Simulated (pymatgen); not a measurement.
# CaGe₂ seen with X-rays and with neutrons

CaGe₂ in the monoclinic space group C2/m, a = 6.969 Å, b = 4.818 Å, c = 4.323 Å and β = 91.3° (computed by DFT). The two patterns below are simulations from the same structure, for X-rays of 0.6199 Å and neutrons of 1.909 Å (without magnetic scattering). The axis Q = 4π sin θ/λ doesn’t depend on the wavelength, so lines of the same planes stand at the same place.

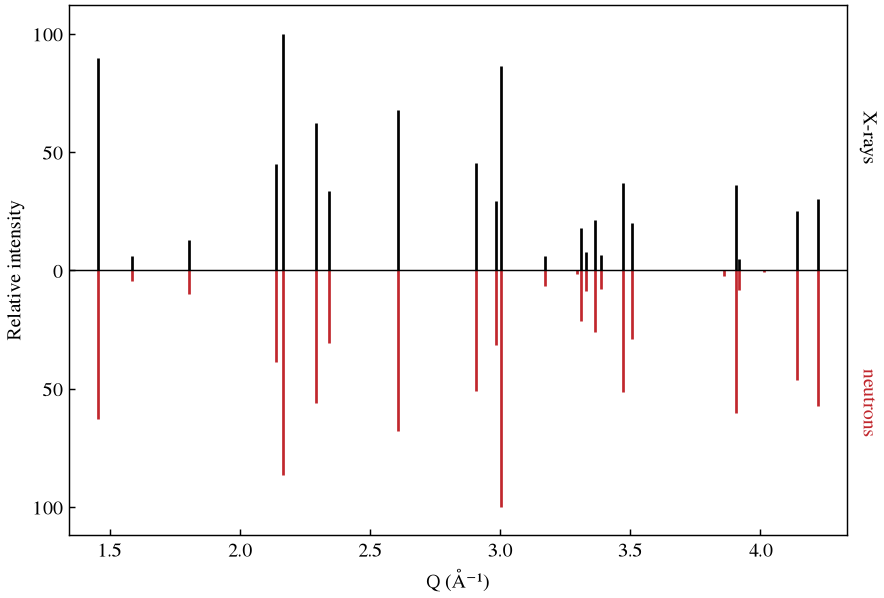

In the range that both cover, (111) (d = 2.903 Å) is the strongest line with X-rays and (310) (d = 2.092 Å) with neutrons. (312) goes from 30 % with X-rays to 57 % with neutrons. (001) goes from 90 % with X-rays to 63 % with neutrons. X-rays scatter from electrons, so Ge with 32 of them outweighs Ca with 20, and the atoms' scattering falls off towards high Q. Neutrons scatter from nuclei, without such a fall-off, and with scattering lengths that have nothing to do with the number of electrons: 8.2 fm for Ge and 4.7 fm for Ca. The X-ray pattern was computed with B factors of 0.7 to 0.9 Å², the neutron pattern with B factors of 0.5 to 0.6 Å². Both patterns are scaled to their strongest line in the range shown; lines under about 2 % are missing. Whether CaGe₂ takes this structure at room conditions isn't tested here.

Wall times of the underlying runs (pymatgen, CaGe2), all on 1 thread of Arm Neoverse V1, shared host:

| run | wall time |
| --- | --- |
| X-ray powder pattern | 1.6 s |
| neutron powder pattern | 1.6 s |
